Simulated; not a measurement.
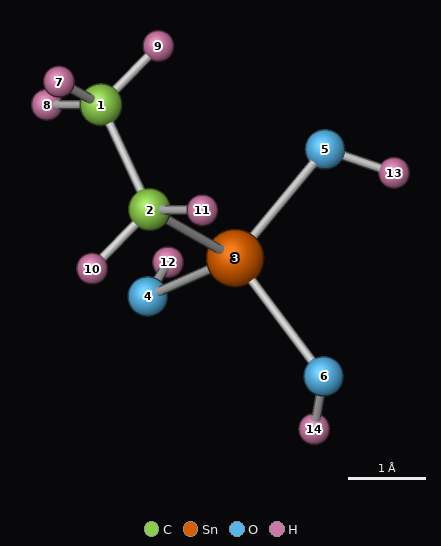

**Figure 1.** The input geometry (ball-and-stick view, seen at a tilt; atoms are numbered from 1 in the order of the input). Sticks mark near contacts. Bond lengths as drawn: C–C 1.52 Å, C–H 1.09 Å, C–Sn 2.12 Å, H–O 0.96 Å and O–Sn 1.96 Å.

C2H8O3Sn: molecular dynamics (part 1 of 2)

The run: molecular dynamics of C2H8O3Sn. Method and program: RKS revPBE/def2-SVP.

The geometry comes from this level: PBE0-D4/def2-TZVP. Figures and captions count atoms from 1; the log counts them from 0 in places.

## Log
```
Functional definition: revPBE
  name "revPBE"
  cite "Zhang & Yang, Phys. Rev. Lett. 80, 890 (1998) doi:10.1103/PhysRevLett.80.890"
  cite "Perdew, Burke & Ernzerhof, Phys. Rev. Lett. 77, 3865 (1996) doi:10.1103/PhysRevLett.77.3865"
  parameter kappa = 1.245
  parameter beta = 0.06672455060314922
  exchange = pbe_x(kappa = kappa, mu = beta*pi^2/3)
  correlation = pbe_c(beta = beta)
1500 factors; their error is unknown
mean field evaluation 1: about -14146.5996 eV, gradient 1.1e2 eV
mean field evaluation 2: about -14078.9633 eV, gradient 2.0e2 eV
mean field evaluation 4: about -14169.2752 eV, gradient 1.8e1 eV
mean field evaluation 8: about -14170.1097 eV, gradient 1.8e-1 eV
mean field evaluation 16: about -14170.0699 eV, gradient 2.4e-3 eV
mean field -14170.06986453 eV, -520.7404627031 hartree, gradient 3.1e-5 eV, S^2 0.000000; 0 other end points of the search recorded, 0 dependent functions left out
the calculation of the forces begins
reference -14170.06992030 eV, -520.7404647528 hartree; 33, 33 occupied and 103, 103 virtual orbitals, 1500 factors
md step     0: t =     0.00 fs  T =  1000.0 K  F+E_penalty+E_count = -14170.06986453 eV  E_kin = 1.551120 eV  conserved = -14168.51874454 eV  (30 SCF iters)
these checks for a lower state are left out or cut short: starts, cluster_reference, orbital_swaps, neighbouring_geometries, increment
1500 factors; their error is unknown
mean field -14169.90874292 eV, -520.7345415932 hartree, gradient 6.8e-6 eV, S^2 0.000000; 0 other end points of the search recorded, 0 dependent functions left out
the calculation of the forces begins
reference -14169.90879939 eV, -520.7345436684 hartree; 33, 33 occupied and 103, 103 virtual orbitals, 1500 factors
md step     1: t =     1.00 fs  T =   912.9 K  F+E_penalty+E_count = -14169.90874292 eV  E_kin = 1.416040 eV  conserved = -14168.49270306 eV  (32 SCF iters)
[... from here on the SCF iterations and repeated set-up lines of each step are left out, up to the last step ...]
md step     2: t =     2.00 fs  T =   720.9 K  F+E_penalty+E_count = -14169.58600533 eV  E_kin = 1.118160 eV  conserved = -14168.46784526 eV  (33 SCF iters)
md step     3: t =     3.00 fs  T =   645.8 K  F+E_penalty+E_count = -14169.46942376 eV  E_kin = 1.001747 eV  conserved = -14168.46767677 eV  (32 SCF iters)
md step     4: t =     4.00 fs  T =   711.5 K  F+E_penalty+E_count = -14169.58268924 eV  E_kin = 1.103560 eV  conserved = -14168.47912911 eV  (33 SCF iters)
md step     5: t =     5.00 fs  T =   805.7 K  F+E_penalty+E_count = -14169.74486758 eV  E_kin = 1.249717 eV  conserved = -14168.49515009 eV  (32 SCF iters)
md step     6: t =     6.00 fs  T =   776.9 K  F+E_penalty+E_count = -14169.70936768 eV  E_kin = 1.205089 eV  conserved = -14168.50427857 eV  (33 SCF iters)
md step     7: t =     7.00 fs  T =   609.9 K  F+E_penalty+E_count = -14169.41582914 eV  E_kin = 0.946068 eV  conserved = -14168.46976154 eV  (32 SCF iters)
md step     8: t =     8.00 fs  T =   562.0 K  F+E_penalty+E_count = -14169.33958202 eV  E_kin = 0.871789 eV  conserved = -14168.46779265 eV  (32 SCF iters)
md step     9: t =     9.00 fs  T =   672.9 K  F+E_penalty+E_count = -14169.53596446 eV  E_kin = 1.043685 eV  conserved = -14168.49227945 eV  (33 SCF iters)
md step    10: t =    10.00 fs  T =   740.5 K  F+E_penalty+E_count = -14169.64356944 eV  E_kin = 1.148550 eV  conserved = -14168.49501931 eV  (33 SCF iters)
md step    11: t =    11.00 fs  T =   697.4 K  F+E_penalty+E_count = -14169.57213526 eV  E_kin = 1.081820 eV  conserved = -14168.49031551 eV  (32 SCF iters)
md step    12: t =    12.00 fs  T =   596.1 K  F+E_penalty+E_count = -14169.39959194 eV  E_kin = 0.924620 eV  conserved = -14168.47497169 eV  (33 SCF iters)
md step    13: t =    13.00 fs  T =   567.6 K  F+E_penalty+E_count = -14169.34764413 eV  E_kin = 0.880449 eV  conserved = -14168.46719472 eV  (32 SCF iters)
md step    14: t =    14.00 fs  T =   663.2 K  F+E_penalty+E_count = -14169.51366504 eV  E_kin = 1.028655 eV  conserved = -14168.48500960 eV  (33 SCF iters)
md step    15: t =    15.00 fs  T =   732.8 K  F+E_penalty+E_count = -14169.64221107 eV  E_kin = 1.136726 eV  conserved = -14168.50548498 eV  (34 SCF iters)
md step    16: t =    16.00 fs  T =   651.9 K  F+E_penalty+E_count = -14169.49120919 eV  E_kin = 1.011154 eV  conserved = -14168.48005531 eV  (34 SCF iters)
md step    17: t =    17.00 fs  T =   610.3 K  F+E_penalty+E_count = -14169.41597151 eV  E_kin = 0.946619 eV  conserved = -14168.46935203 eV  (33 SCF iters)
md step    18: t =    18.00 fs  T =   670.2 K  F+E_penalty+E_count = -14169.54072839 eV  E_kin = 1.039519 eV  conserved = -14168.50120915 eV  (31 SCF iters)
md step    19: t =    19.00 fs  T =   630.7 K  F+E_penalty+E_count = -14169.46643433 eV  E_kin = 0.978283 eV  conserved = -14168.48815166 eV  (33 SCF iters)
md step    20: t =    20.00 fs  T =   545.1 K  F+E_penalty+E_count = -14169.31703604 eV  E_kin = 0.845537 eV  conserved = -14168.47149921 eV  (33 SCF iters)
md step    21: t =    21.00 fs  T =   544.3 K  F+E_penalty+E_count = -14169.32228667 eV  E_kin = 0.844219 eV  conserved = -14168.47806777 eV  (35 SCF iters)
md step    22: t =    22.00 fs  T =   595.1 K  F+E_penalty+E_count = -14169.41030815 eV  E_kin = 0.923022 eV  conserved = -14168.48728572 eV  (35 SCF iters)
md step    23: t =    23.00 fs  T =   620.0 K  F+E_penalty+E_count = -14169.44939284 eV  E_kin = 0.961724 eV  conserved = -14168.48766919 eV  (34 SCF iters)
md step    24: t =    24.00 fs  T =   592.5 K  F+E_penalty+E_count = -14169.41252664 eV  E_kin = 0.919107 eV  conserved = -14168.49341976 eV  (34 SCF iters)
md step    25: t =    25.00 fs  T =   501.0 K  F+E_penalty+E_count = -14169.25770899 eV  E_kin = 0.777072 eV  conserved = -14168.48063674 eV  (34 SCF iters)
md step    26: t =    26.00 fs  T =   482.2 K  F+E_penalty+E_count = -14169.21367031 eV  E_kin = 0.747948 eV  conserved = -14168.46572277 eV  (34 SCF iters)
md step    27: t =    27.00 fs  T =   591.6 K  F+E_penalty+E_count = -14169.41907806 eV  E_kin = 0.917707 eV  conserved = -14168.50137074 eV  (34 SCF iters)
md step    28: t =    28.00 fs  T =   595.9 K  F+E_penalty+E_count = -14169.42135036 eV  E_kin = 0.924339 eV  conserved = -14168.49701105 eV  (33 SCF iters)
md step    29: t =    29.00 fs  T =   469.3 K  F+E_penalty+E_count = -14169.20769213 eV  E_kin = 0.727880 eV  conserved = -14168.47981262 eV  (34 SCF iters)
md step    30: t =    30.00 fs  T =   365.4 K  F+E_penalty+E_count = -14169.03354859 eV  E_kin = 0.566781 eV  conserved = -14168.46676806 eV  (34 SCF iters)
md step    31: t =    31.00 fs  T =   412.2 K  F+E_penalty+E_count = -14169.10564294 eV  E_kin = 0.639416 eV  conserved = -14168.46622705 eV  (33 SCF iters)
md step    32: t =    32.00 fs  T =   596.7 K  F+E_penalty+E_count = -14169.41561973 eV  E_kin = 0.925513 eV  conserved = -14168.49010716 eV  (34 SCF iters)
md step    33: t =    33.00 fs  T =   707.3 K  F+E_penalty+E_count = -14169.61224241 eV  E_kin = 1.097118 eV  conserved = -14168.51512431 eV  (33 SCF iters)
md step    34: t =    34.00 fs  T =   580.6 K  F+E_penalty+E_count = -14169.38779653 eV  E_kin = 0.900505 eV  conserved = -14168.48729199 eV  (32 SCF iters)
md step    35: t =    35.00 fs  T =   472.6 K  F+E_penalty+E_count = -14169.18437574 eV  E_kin = 0.733092 eV  conserved = -14168.45128338 eV  (33 SCF iters)
md step    36: t =    36.00 fs  T =   606.4 K  F+E_penalty+E_count = -14169.43587930 eV  E_kin = 0.940585 eV  conserved = -14168.49529431 eV  (33 SCF iters)
md step    37: t =    37.00 fs  T =   706.8 K  F+E_penalty+E_count = -14169.59806343 eV  E_kin = 1.096300 eV  conserved = -14168.50176366 eV  (32 SCF iters)
md step    38: t =    38.00 fs  T =   645.7 K  F+E_penalty+E_count = -14169.48689760 eV  E_kin = 1.001575 eV  conserved = -14168.48532214 eV  (33 SCF iters)
md step    39: t =    39.00 fs  T =   541.8 K  F+E_penalty+E_count = -14169.31484148 eV  E_kin = 0.840462 eV  conserved = -14168.47437943 eV  (34 SCF iters)
md step    40: t =    40.00 fs  T =   505.8 K  F+E_penalty+E_count = -14169.25652180 eV  E_kin = 0.784504 eV  conserved = -14168.47201775 eV  (34 SCF iters)
md step    41: t =    41.00 fs  T =   566.1 K  F+E_penalty+E_count = -14169.35636958 eV  E_kin = 0.878140 eV  conserved = -14168.47822963 eV  (33 SCF iters)
md step    42: t =    42.00 fs  T =   655.9 K  F+E_penalty+E_count = -14169.51357256 eV  E_kin = 1.017425 eV  conserved = -14168.49614738 eV  (32 SCF iters)
md step    43: t =    43.00 fs  T =   648.9 K  F+E_penalty+E_count = -14169.49992526 eV  E_kin = 1.006516 eV  conserved = -14168.49340924 eV  (32 SCF iters)
md step    44: t =    44.00 fs  T =   602.5 K  F+E_penalty+E_count = -14169.40711354 eV  E_kin = 0.934511 eV  conserved = -14168.47260276 eV  (32 SCF iters)
md step    45: t =    45.00 fs  T =   624.0 K  F+E_penalty+E_count = -14169.46454581 eV  E_kin = 0.967953 eV  conserved = -14168.49659251 eV  (32 SCF iters)
md step    46: t =    46.00 fs  T =   593.0 K  F+E_penalty+E_count = -14169.40727432 eV  E_kin = 0.919853 eV  conserved = -14168.48742141 eV  (32 SCF iters)
md step    47: t =    47.00 fs  T =   520.5 K  F+E_penalty+E_count = -14169.28666934 eV  E_kin = 0.807421 eV  conserved = -14168.47924829 eV  (32 SCF iters)
md step    48: t =    48.00 fs  T =   476.5 K  F+E_penalty+E_count = -14169.21752477 eV  E_kin = 0.739063 eV  conserved = -14168.47846132 eV  (33 SCF iters)
md step    49: t =    49.00 fs  T =   476.0 K  F+E_penalty+E_count = -14169.21553291 eV  E_kin = 0.738261 eV  conserved = -14168.47727183 eV  (34 SCF iters)
these checks for a lower state are left out or cut short: starts, cluster_reference, orbital_swaps, neighbouring_geometries, increment
1500 factors; their error is unknown
mean field -14169.27984130 eV, -520.7114298851 hartree, gradient 8.7e-6 eV, S^2 0.000000; 0 other end points of the search recorded, 0 dependent functions left out
the calculation of the forces begins
reference -14169.27989780 eV, -520.7114319614 hartree; 33, 33 occupied and 103, 103 virtual orbitals, 1500 factors
1500 factors; their error is unknown
mean field evaluation 416: about -14169.2798 eV, gradient 1.6e-5 eV
mean field -14169.27984130 eV, -520.7114298851 hartree, gradient 1.6e-5 eV, S^2 0.000000; 1 other end points of the search recorded, 0 dependent functions left out
the calculation of the forces begins
reference -14169.27989780 eV, -520.7114319614 hartree; 33, 33 occupied and 103, 103 virtual orbitals, 1500 factors
md step    50: t =    50.00 fs  T =   513.2 K  F+E_penalty+E_count = -14169.27984130 eV  E_kin = 0.795990 eV  conserved = -14168.48385164 eV  (32 SCF iters)
```

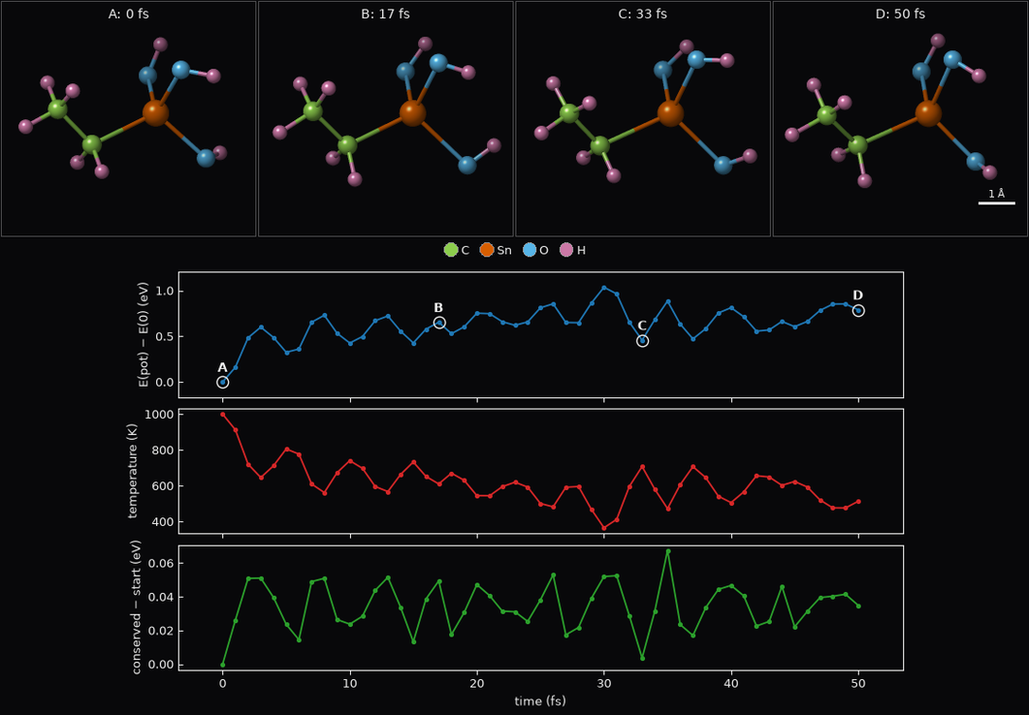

**Figure 2.** Frames of the molecular dynamics (ball-and-stick, seen at a tilt) above the curves, on which the letters mark them. The trajectory kept here has 51 frames over 50 fs. The temperature starts at 1000 K, ranges from 365 to 1000 K and averages 556 K over the second half. The potential energy ends 0.790 eV above its first value. The conserved quantity stays within 0.067 eV. After an unweighted best fit of the last frame on the first, the root-mean-square displacement is 0.56 Å, and H14 has moved furthest (1.56 Å).

```
Total energy: -14169.27989780 eV, -520.7114319614 hartree
Atom 0 at     1.442104    -1.057897     1.483962 Å, force    -0.221771    -1.169784     0.443787 eV/Å
Atom 1 at     0.735161    -1.265963     0.077127 Å, force     1.785703    -0.573675    -0.527044 eV/Å
Atom 2 at    -0.524348     0.475616    -0.674306 Å, force     0.741106    -0.777796     2.853675 eV/Å
Atom 3 at    -2.358825     0.335012     0.011818 Å, force    -1.707579    -0.016033     0.443331 eV/Å
Atom 4 at    -0.298391     2.260723     0.248224 Å, force     2.089990     1.697032    -2.081624 eV/Å
Atom 5 at    -0.377289     0.660925    -2.583313 Å, force     0.775081     0.741265    -2.596923 eV/Å
Atom 6 at     2.182915    -1.935215     1.791848 Å, force    -1.228270     1.274748    -0.841736 eV/Å
Atom 7 at     0.601832    -1.119580     2.229400 Å, force     0.624344     0.353319     0.090085 eV/Å
Atom 8 at     2.035333    -0.099841     1.625563 Å, force    -0.665422    -0.579143    -0.317463 eV/Å
Atom 9 at     0.088855    -2.215825     0.030155 Å, force     0.559929     1.051345     0.216899 eV/Å
Atom 10 at     1.606383    -1.441663    -0.682528 Å, force    -1.419548     0.362423     0.559238 eV/Å
Atom 11 at    -2.767804     1.176595     0.367844 Å, force     0.892701    -0.773298    -0.600052 eV/Å
Atom 12 at     0.273279     2.802960    -0.451207 Å, force    -1.436639    -1.074001     1.999060 eV/Å
Atom 13 at     0.438294     1.141933    -2.896423 Å, force    -0.789626    -0.516401     0.358765 eV/Å
Dipole moment:     0.632919     0.060791    -0.137856 e Å
```

## Trajectory as extended XYZ (Å, eV, eV/Å), 15 of the 51 frames kept, from step=0 to step=50
```
14
Properties=species:S:1:pos:R:3:forces:R:3 step=0 time_fs=0.0 energy=-14170.06986 temperature=1000.0
C     1.0775   -1.0339    1.5033   -0.0193  -0.0153  -0.1957
C     0.8206   -1.0693    0.0034    0.0654  -0.0244   0.2510
Sn   -0.4915    0.4734   -0.6370    0.3848  -0.4650   0.1236
O    -2.3483    0.1596   -0.0858   -0.9272  -0.9042   0.0060
O     0.0016    2.2123    0.1279    0.3025   0.5717   1.1093
O    -0.5327    0.7229   -2.5816    0.7699   0.1354  -1.0365
H     1.7720   -1.8276    1.7919    0.3716  -0.4191   0.1933
H     0.1575   -1.1805    2.0732   -0.4756  -0.0783   0.3308
H     1.5132   -0.0829    1.8164    0.2355   0.4952   0.1934
H     0.3651   -2.0112   -0.3093   -0.2466  -0.5024  -0.1963
H     1.7410   -0.9458   -0.5710    0.4835   0.0627  -0.3382
H    -2.7195    0.9247    0.3616   -0.2477   0.6402   0.3559
H     0.0631    2.8943   -0.5461    0.0423   0.5079  -0.5786
H    -1.4328    0.7349   -2.9182   -0.7391  -0.0046  -0.2179
14
Properties=species:S:1:pos:R:3:forces:R:3 step=4 time_fs=4.0 energy=-14169.58269 temperature=711.5
C     1.1009   -1.0345    1.5246   -0.4753   0.6116   0.7048
C     0.8242   -1.0760   -0.0111   -0.5255  -0.2628   1.0789
Sn   -0.4896    0.4704   -0.6354   -0.4469  -0.1014  -0.5730
O    -2.3583    0.1856   -0.0675   -1.3441  -0.1044   0.4529
O    -0.0281    2.2167    0.1571    0.4943   3.1672  -2.1523
O    -0.5160    0.7102   -2.6366   -1.4257   0.5151  -1.0354
H     1.8417   -1.8035    1.7950    0.0004  -0.5610   0.0182
H     0.0951   -1.2713    2.1511    2.0809   0.7790  -1.1911
H     1.6562   -0.0854    1.8691   -1.1457  -0.6667  -0.2825
H     0.3004   -2.0225   -0.1943   -0.1595  -0.3042  -0.4550
H     1.6359   -0.9739   -0.7386    0.7627  -0.1523   0.1921
H    -2.8410    0.9391    0.3508    0.5971  -0.3140  -0.2911
H     0.0111    2.9021   -0.6673   -0.0745  -2.0248   2.5410
H    -1.4267    0.9850   -3.0168    1.6618  -0.5813   0.9925
14
Properties=species:S:1:pos:R:3:forces:R:3 step=7 time_fs=7.0 energy=-14169.41583 temperature=609.9
C     1.1144   -1.0300    1.5448    2.8341  -1.1982  -1.4080
C     0.8218   -1.0823   -0.0124    0.1115  -1.5533  -0.3667
Sn   -0.4884    0.4680   -0.6346   -0.8221   0.1829  -0.8205
O    -2.3732    0.2027   -0.0520   -1.0197  -0.1795   0.2988
O    -0.0473    2.2373    0.1692    0.1476  -2.6771   4.3732
O    -0.5102    0.7031   -2.6838    1.4617  -0.7358   1.0019
H     1.9052   -1.8481    1.8042   -1.1273   0.6730  -0.4070
H     0.2241   -1.2727    2.1099   -0.6909   0.1767   0.4732
H     1.6670   -0.1367    1.8872   -0.5438   0.4682   0.0158
H     0.2302   -2.0745   -0.1554    0.8242   1.2634  -0.2949
H     1.6496   -1.0043   -0.8600   -0.8993  -0.3870   1.9863
H    -2.8932    0.9495    0.3325    0.7082  -0.2678  -0.2951
H    -0.0344    2.7479   -0.5625    0.2354   3.6667  -4.3377
H    -1.2934    1.1319   -3.0103   -1.2196   0.5679  -0.2195
```

Time and hardware: the run behind this (14 atoms in its input) needed 72 s of wall time on 4 threads of Arm Neoverse V2. Command: `dft run in.yaml --threads 4 --pin off --events-out ev --progress --plain --max-ram 11315MiB`. The host was shared with other jobs. The program was a development build.
